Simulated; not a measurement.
# Si₂P (quartet): one geometry, many settings

Aim: run Si₂P (quartet) at one geometry under a spread of methods and options, and see what each costs and gives.

The runs use an electronic-structure code, Gaussian basis; the settings change from run to run.

31 further runs of the same task are left out: 8 for a known fault of the program, 9 that didn't finish, 14 set aside as unsound or not needed. Runs told in other sessions of the task aren't counted.

### 1 The system

The geometry is a PBE0/def2-TZVP stationary point (not a proven minimum) of the parent state, kept for this charge and spin.

3 atoms, charge 0, spin multiplicity 4.

Atoms are counted from 1 here; the program's logs count them from 0.

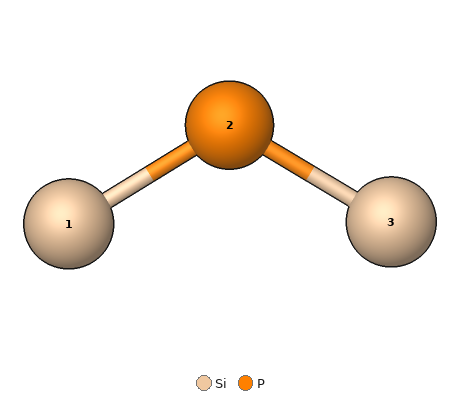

The geometry (silicon light orange, phosphorus orange); atoms are numbered from 1 in the order of the file.

As a file:

| atom | x (Å) | y (Å) | z (Å) |
| --- | --- | --- | --- |
| Si1 | 0.0000 | -0.3866 | 1.7940 |
| P2 | 0.0000 | 0.7011 | 0.0000 |
| Si3 | 0.0000 | -0.3866 | -1.7940 |

### 2 MP2 on ROHF/cc-pVDZ

in.yaml

```yaml
crystal:
  periodic: [false, false, false]
  atoms:
    - {symbol: Si, position_ang: [0.000000, -0.386578, 1.794001]}
    - {symbol: P, position_ang: [0.000000, 0.701061, 0.000000]}
    - {symbol: Si, position_ang: [0.000000, -0.386578, -1.794001]}
basis:
  gaussian: {orbitals: cc-pVDZ}
magnetization: {spin_polarized: false, initial_magnetization: 3}
hamiltonian: {pseudopotentials: {relativity: scalar}}
correlation: {method: mp2, electrons: outside_noble_gas}
accuracy: high
scf: {lower_state_search: off}
output: {forces: true}
```

Launch:

```
dft run in.yaml --threads 1 --pin off --events-out ev --progress --plain --max-ram 2393MiB
```

Output:

```text
Functional definition: HF
  name "HF"
  cite "Fock, Z. Phys. 61, 126 (1930) doi:10.1007/BF01340294"
  parent pbe
  exchange = exact_x
  correlation = 0
these checks for a lower state are left out or cut short: starts, cluster_reference, orbital_swaps, neighbouring_geometries, increment
1116 factors; integrals over basis functions are off by at most 3.3e-9 eV
mean field evaluation 1: about -25039.2402 eV, gradient 8.8e0 eV
mean field evaluation 2: about -25039.5588 eV, gradient 9.2e0 eV
mean field evaluation 4: about -25040.1898 eV, gradient 1.7e0 eV
mean field evaluation 8: about -25040.2245 eV, gradient 1.9e-1 eV
mean field evaluation 16: about -25040.2256 eV, gradient 8.4e-3 eV
mean field evaluation 32: about -25040.2256 eV, gradient 1.3e-5 eV
mean field evaluation 64: about -25041.6977 eV, gradient 8.1e-7 eV
mean field evaluation 96: about -25041.5058 eV, gradient 1.7e-8 eV
mean field -25041.69770055 eV, -920.2654166229 hartree, gradient 3.1e-8 eV, S^2 3.750000; 3 other end points of the search recorded, 0 dependent functions left out
15 core orbitals not correlated: weight in the atoms' cores, before any rotation towards them, 1.000 or more for the frozen orbitals, at most 0.000 for the correlated occupied ones
reference -25041.69770055 eV, -920.2654166229 hartree; 8, 5 occupied and 31, 34 virtual orbitals, 1116 factors
second order -6.45193808 eV of doubles, -0.05092838 eV of singles
the calculation of the forces begins
WARN: the results are in doubt because the forces break the atoms' symmetry
Total energy: -25048.20056701 eV, -920.5043925576 hartree
Relativity: scalar
Atom 0 at     0.000000    -0.386578     1.794001 Å, force    -0.000000    -0.189063     0.140371 eV/Å
Atom 1 at     0.000000     0.701061     0.000000 Å, force     0.000000     1.145715     1.266095 eV/Å
Atom 2 at     0.000000    -0.386578    -1.794001 Å, force    -0.000000    -0.956652    -1.406466 eV/Å
Dipole moment:    -0.000000    -0.178912     0.106079 e Å
In doubt: the forces break the atoms' symmetry
Checks for a lower state left out: starts, cluster_reference, orbital_swaps, neighbouring_geometries, increment
```

Run time: 3.6 s. Hardware: 1 thread of AMD EPYC 9R45, shared host.

Mind the lines of doubt at the end of the log.

### 3 MP2 on UHF/cc-pVDZ

in.yaml

```yaml
crystal:
  periodic: [false, false, false]
  atoms:
    - {symbol: Si, position_ang: [0.000000, -0.386578, 1.794001]}
    - {symbol: P, position_ang: [0.000000, 0.701061, 0.000000]}
    - {symbol: Si, position_ang: [0.000000, -0.386578, -1.794001]}
basis:
  gaussian: {orbitals: cc-pVDZ}
magnetization: {spin_polarized: true, initial_magnetization: 3}
correlation: {method: mp2, electrons: outside_noble_gas}
```

The command is unchanged.

Output:

```text
Functional definition: HF
  name "HF"
  cite "Fock, Z. Phys. 61, 126 (1930) doi:10.1007/BF01340294"
  parent pbe
  exchange = exact_x
  correlation = 0
562 factors; integrals over basis functions are off by at most 9.1e-4 eV
mean field evaluation 1: about -24989.8025 eV, gradient 7.8e0 eV
mean field evaluation 2: about -24990.1209 eV, gradient 7.9e0 eV
mean field evaluation 4: about -24991.1058 eV, gradient 2.3e0 eV
mean field evaluation 8: about -24991.4234 eV, gradient 4.0e-1 eV
mean field evaluation 16: about -24991.4298 eV, gradient 8.0e-3 eV
mean field evaluation 32: about -24992.6951 eV, gradient 1.2e-1 eV
mean field evaluation 64: about -24988.8870 eV, gradient 1.3e1 eV
mean field evaluation 96: about -24991.8576 eV, gradient 5.6e-3 eV
mean field evaluation 128: about -24991.8810 eV, gradient 7.3e-1 eV
mean field evaluation 160: about -24991.4074 eV, gradient 6.2e0 eV
mean field evaluation 192: about -24991.9075 eV, gradient 6.2e-3 eV
mean field evaluation 224: about -24992.1252 eV, gradient 4.5e-1 eV
mean field evaluation 256: about -24992.2212 eV, gradient 3.2e-1 eV
mean field evaluation 288: about -24992.3111 eV, gradient 5.8e-3 eV
mean field evaluation 320: about -24992.2795 eV, gradient 2.4e0 eV
mean field evaluation 352: about -24992.3110 eV, gradient 2.6e-2 eV
mean field evaluation 384: about -24992.3243 eV, gradient 2.1e-1 eV
mean field evaluation 416: about -24990.7298 eV, gradient 7.2e0 eV
mean field evaluation 448: about -24990.7456 eV, gradient 5.4e0 eV
mean field evaluation 480: about -24992.4050 eV, gradient 3.0e-1 eV
mean field evaluation 512: about -24992.4099 eV, gradient 3.6e-1 eV
mean field evaluation 544: about -24992.3270 eV, gradient 8.8e-3 eV
mean field evaluation 576: about -24992.0632 eV, gradient 2.6e-2 eV
mean field evaluation 608: about -24991.4299 eV, gradient 6.0e-4 eV
mean field -24992.70146892 eV, -918.4648383213 hartree, gradient 3.6e-6 eV, S^2 4.078908; 34 other end points of the search recorded, 0 dependent functions left out
15 core orbitals not correlated: weight in the atoms' cores, before any rotation towards them, 1.000 or more for the frozen orbitals, at most 0.000 for the correlated occupied ones
reference -24992.70146892 eV, -918.4648383213 hartree; 8, 5 occupied and 31, 34 virtual orbitals, 562 factors
second order -5.92610346 eV of doubles, -0.00000000 eV of singles
Total energy: -24998.62757238 eV, -918.6826186066 hartree
```

Wall time 8 s (1 thread of AMD EPYC 9R45, shared host).

From the report: ⟨S²⟩ of the determinant 4.079 (pure quartet: 3.75).

### 4 BCCD(T)/cc-pVDZ

Edit in.yaml of step 3 so:

```diff
@@ -9,2 +9,3 @@
 magnetization: {spin_polarized: true, initial_magnetization: 3}
-correlation: {method: mp2, electrons: outside_noble_gas}
+hamiltonian: {xc: {name: PBE}}
+correlation: {method: bccd_t, electrons: outside_noble_gas}
```

Launched as before.

Output:

```text
Functional definition: PBE
  name "PBE"
  cite "Perdew, Burke & Ernzerhof, Phys. Rev. Lett. 77, 3865 (1996) doi:10.1103/PhysRevLett.77.3865"
  parent pbe
  parameter kappa = 0.804
  parameter beta = 0.06672455060314922
  exchange = pbe_x(kappa = kappa, mu = beta*pi^2/3)
  correlation = pbe_c(beta = beta)
562 factors; integrals over basis functions are off by at most 9.1e-4 eV
mean field evaluation 1: about -25024.8885 eV, gradient 1.5e1 eV
mean field evaluation 2: about -25024.8876 eV, gradient 1.5e1 eV
mean field evaluation 4: about -25026.6216 eV, gradient 4.9e0 eV
mean field evaluation 8: about -25026.2057 eV, gradient 7.3e0 eV
mean field evaluation 16: about -25026.8988 eV, gradient 6.6e-2 eV
mean field evaluation 32: about -25026.8455 eV, gradient 1.0e-4 eV
mean field evaluation 64: about -25026.6232 eV, gradient 4.9e-3 eV
mean field evaluation 96: about -25026.6232 eV, gradient 7.3e-6 eV
mean field evaluation 128: about -25026.8988 eV, gradient 5.9e-2 eV
mean field evaluation 160: about -25026.8992 eV, gradient 1.9e-6 eV
mean field -25026.89915466 eV, -919.7215800922 hartree, gradient 1.9e-6 eV, S^2 3.777118; 9 other end points of the search recorded, 0 dependent functions left out
15 core orbitals not correlated: weight in the atoms' cores, before any rotation towards them, 1.000 or more for the frozen orbitals, at most 0.000 for the correlated occupied ones
reference -24991.39945755 eV, -918.4169902861 hartree; 8, 5 occupied and 31, 34 virtual orbitals, 562 factors
second order -7.45043165 eV of doubles, -0.45946321 eV of singles
cycle   1  -7.78323368 eV  change    1.3e-1 eV  update   1.3e-1
cycle   2  -8.09141176 eV  change   -3.1e-1 eV  update   6.3e-2
cycle   3  -8.21568840 eV  change   -1.2e-1 eV  update   2.3e-2
cycle   4  -8.23093994 eV  change   -1.5e-2 eV  update   1.6e-2
cycle   5  -8.23973005 eV  change   -8.8e-3 eV  update   1.2e-2
cycle   6  -8.24188365 eV  change   -2.2e-3 eV  update   8.7e-3
cycle   7  -8.24242115 eV  change   -5.4e-4 eV  update   6.1e-3
cycle   8  -8.24149720 eV  change    9.2e-4 eV  update   3.7e-3
cycle   9  -8.24151964 eV  change   -2.2e-5 eV  update   2.5e-3
cycle  10  -8.24284574 eV  change   -1.3e-3 eV  update   1.8e-3
cycle  11  -8.24287444 eV  change   -2.9e-5 eV  update   1.2e-3
cycle  12  -8.24375335 eV  change   -8.8e-4 eV  update   8.1e-4
cycle  13  -8.24414654 eV  change   -3.9e-4 eV  update   4.8e-4
cycle  14  -8.24413533 eV  change    1.1e-5 eV  update   2.5e-4
cycle  15  -8.24435614 eV  change   -2.2e-4 eV  update   1.6e-4
cycle  16  -8.24422106 eV  change    1.4e-4 eV  update   8.5e-5
cycle  17  -8.24422565 eV  change   -4.6e-6 eV  update   5.1e-5
cycle  18  -8.24423224 eV  change   -6.6e-6 eV  update   2.6e-5
cycle  19  -8.24422957 eV  change    2.7e-6 eV  update   1.4e-5
perturbative correction -0.46722840 eV, -0.0171703272 hartree
Total energy: -25000.11091553 eV, -918.7371304619 hartree
```

Wall time 11 s (1 thread of AMD EPYC 9R45, shared host).

From the report: ⟨S²⟩ of the determinant 3.777 (pure quartet: 3.75); correlation -8.7115 eV; largest double amplitude 0.09.

### 5 CASSCF(5,4)/cc-pVDZ

in.yaml

```yaml
crystal:
  periodic: [false, false, false]
  atoms:
    - {symbol: Si, position_ang: [0.000000, -0.386578, 1.794001]}
    - {symbol: P, position_ang: [0.000000, 0.701061, 0.000000]}
    - {symbol: Si, position_ang: [0.000000, -0.386578, -1.794001]}
basis:
  gaussian: {orbitals: cc-pVDZ}
magnetization: {spin_polarized: false, initial_magnetization: 3}
correlation: {active_space: {window: {electrons: 5, orbitals: 4}, states: [{multiplicity: 4, weights: [1, 1]}]}}
output: {forces: true}
```

Launched as before.

Output:

```text
Functional definition: HF
  name "HF"
  cite "Fock, Z. Phys. 61, 126 (1930) doi:10.1007/BF01340294"
  parent pbe
  exchange = exact_x
  correlation = 0
1044 factors; integrals over basis functions are off by at most 1.0e-7 eV
mean field evaluation 1: about -24989.8562 eV, gradient 8.9e0 eV
mean field evaluation 2: about -24990.1647 eV, gradient 9.2e0 eV
mean field evaluation 4: about -24990.7955 eV, gradient 1.7e0 eV
mean field evaluation 8: about -24990.8306 eV, gradient 1.9e-1 eV
mean field evaluation 16: about -24990.8318 eV, gradient 8.2e-3 eV
mean field evaluation 32: about -24990.9367 eV, gradient 8.7e-1 eV
mean field evaluation 64: about -24992.3253 eV, gradient 5.3e-4 eV
mean field evaluation 96: about -24991.7821 eV, gradient 5.2e-2 eV
mean field evaluation 128: about -24991.5017 eV, gradient 1.6e-2 eV
mean field evaluation 160: about -24990.5647 eV, gradient 9.4e0 eV
mean field evaluation 192: about -24992.1089 eV, gradient 5.7e-4 eV
mean field evaluation 224: about -24992.1015 eV, gradient 5.9e-1 eV
mean field evaluation 256: about -24992.0341 eV, gradient 2.8e-1 eV
mean field evaluation 288: about -24991.4967 eV, gradient 7.7e-1 eV
mean field evaluation 320: about -24992.0475 eV, gradient 2.5e-1 eV
mean field evaluation 352: about -24992.0581 eV, gradient 6.0e-1 eV
mean field evaluation 384: about -24991.7206 eV, gradient 3.4e0 eV
mean field evaluation 416: about -24990.9860 eV, gradient 8.0e0 eV
mean field evaluation 448: about -24992.0703 eV, gradient 6.4e-2 eV
mean field evaluation 480: about -24990.8318 eV, gradient 1.9e-4 eV
mean field -24992.32530813 eV, -918.4510146672 hartree, gradient 1.7e-6 eV, S^2 3.750000; 28 other end points of the search recorded, 0 dependent functions left out
reference -24992.32530813 eV, -918.4510146672 hartree; 23, 20 occupied and 31, 34 virtual orbitals, 1044 factors
state -24992.01358535 eV, -918.4395590665 hartree
state -24991.74072043 eV, -918.4295314654 hartree
the calculation of the forces begins
Total energy: -24991.87715289 eV, -918.4345452659 hartree
Atom 0 at     0.000000    -0.386578     1.794001 Å, force     0.000000    -1.719216     2.794862 eV/Å
Atom 1 at     0.000000     0.701061     0.000000 Å, force     0.000000     3.438432     0.000000 eV/Å
Atom 2 at     0.000000    -0.386578    -1.794001 Å, force    -0.000000    -1.719216    -2.794862 eV/Å
Dipole moment:    -0.000000     0.079484     0.000000 e Å
```

Run time: 19 s. Hardware: 1 thread of AMD EPYC 9R45, shared host.

From the report: 4 determinants; active occupations (of the averaged states) 1.50, 1.50, 1.00, 1.00.

### 6 MP2 on ROHF/cc-pVDZ

Edit in.yaml of step 5 so:

```diff
@@ -9,3 +9,2 @@
 magnetization: {spin_polarized: false, initial_magnetization: 3}
-correlation: {active_space: {window: {electrons: 5, orbitals: 4}, states: [{multiplicity: 4, weights: [1, 1]}]}}
-output: {forces: true}
+correlation: {method: mp2, electrons: outside_noble_gas}
```

Same command.

Output:

```text
Functional definition: HF
  name "HF"
  cite "Fock, Z. Phys. 61, 126 (1930) doi:10.1007/BF01340294"
  parent pbe
  exchange = exact_x
  correlation = 0
562 factors; integrals over basis functions are off by at most 9.1e-4 eV
mean field evaluation 1: about -24989.8587 eV, gradient 8.9e0 eV
mean field evaluation 2: about -24990.1646 eV, gradient 9.2e0 eV
mean field evaluation 4: about -24990.7954 eV, gradient 1.7e0 eV
mean field evaluation 8: about -24990.8305 eV, gradient 1.9e-1 eV
mean field evaluation 16: about -24990.8317 eV, gradient 8.2e-3 eV
mean field evaluation 32: about -24990.8317 eV, gradient 3.1e-6 eV
mean field evaluation 64: about -24991.7766 eV, gradient 1.2e0 eV
mean field evaluation 96: about -24990.4693 eV, gradient 4.8e-1 eV
mean field evaluation 128: about -24992.0704 eV, gradient 1.4e-4 eV
mean field evaluation 160: about -24991.7848 eV, gradient 1.7e-2 eV
mean field evaluation 192: about -24991.3593 eV, gradient 3.5e-2 eV
mean field evaluation 224: about -24991.8634 eV, gradient 5.6e-2 eV
mean field evaluation 256: about -24991.8152 eV, gradient 1.1e0 eV
mean field evaluation 288: about -24992.0365 eV, gradient 2.2e-6 eV
mean field evaluation 320: about -24991.5091 eV, gradient 1.0e0 eV
mean field evaluation 352: about -24991.8634 eV, gradient 6.5e-2 eV
mean field evaluation 384: about -24990.1778 eV, gradient 5.8e0 eV
mean field evaluation 416: about -24992.2148 eV, gradient 1.3e0 eV
mean field evaluation 448: about -24991.1069 eV, gradient 5.8e-1 eV
mean field evaluation 480: about -24990.8316 eV, gradient 5.5e-2 eV
mean field -24992.32521788 eV, -918.4510113506 hartree, gradient 3.8e-6 eV, S^2 3.750000; 28 other end points of the search recorded, 0 dependent functions left out
mean field evaluation 512: about -24991.4298 eV, gradient 2.2e-2 eV
mean field evaluation 544: about -24992.7015 eV, gradient 8.2e-4 eV
mean field evaluation 576: about -24989.4360 eV, gradient 1.1e1 eV
mean field evaluation 608: about -24991.9784 eV, gradient 2.4e0 eV
mean field evaluation 640: about -24992.3693 eV, gradient 8.1e-1 eV
mean field evaluation 672: about -24992.1478 eV, gradient 3.6e-1 eV
mean field evaluation 704: about -24992.4383 eV, gradient 8.8e-4 eV
mean field evaluation 736: about -24991.8707 eV, gradient 1.9e-1 eV
mean field evaluation 768: about -24992.3613 eV, gradient 8.7e-1 eV
mean field evaluation 800: about -24991.9574 eV, gradient 2.2e0 eV
15 core orbitals not correlated: weight in the atoms' cores, before any rotation towards them, 1.000 or more for the frozen orbitals, at most 0.000 for the correlated occupied ones
reference -24992.32521788 eV, -918.4510113506 hartree; 8, 5 occupied and 31, 34 virtual orbitals, 562 factors
second order -6.43971502 eV of doubles, -0.05049324 eV of singles
Total energy: -24998.81542614 eV, -918.6895221050 hartree
```

It took 10 s on 1 thread of AMD EPYC 9R45, shared host.

### 7 All runs side by side

 † marks a result that the program doubts.

| level | correlated | functions | energy (eV) | time |
| --- | --- | --- | --- | --- |
| MP2 on ROHF/cc-pVDZ (relativity set) † | outside noble gas | 54 | -25048.2006 | 3.6 s |
| MP2 on UHF/cc-pVDZ | outside noble gas | 54 | -24998.6276 | 8 s |
| BCCD(T)/cc-pVDZ (on PBE orbitals) | outside noble gas | 54 | -25000.1109 | 11 s |
| CASSCF(5,4)/cc-pVDZ (mean of several states) |  | 54 | -24991.8772 | 19 s |
| MP2 on ROHF/cc-pVDZ | outside noble gas | 54 | -24998.8154 | 10 s |

### 8 Summary of results

| quantity | value |
| --- | --- |
| runs | 5 |
| quickest | MP2 on ROHF/cc-pVDZ (relativity set) †, 3.6 s |
| slowest | CASSCF(5,4)/cc-pVDZ (mean of several states), 19 s |

What this shows: Total energies in different bases, with other cores or another treatment of relativity can't be set against each other. CASSCF(5,4)/cc-pVDZ (mean of several states) took 5 times as long as MP2 on ROHF/cc-pVDZ (relativity set) †; the jobs differ in more than the method.
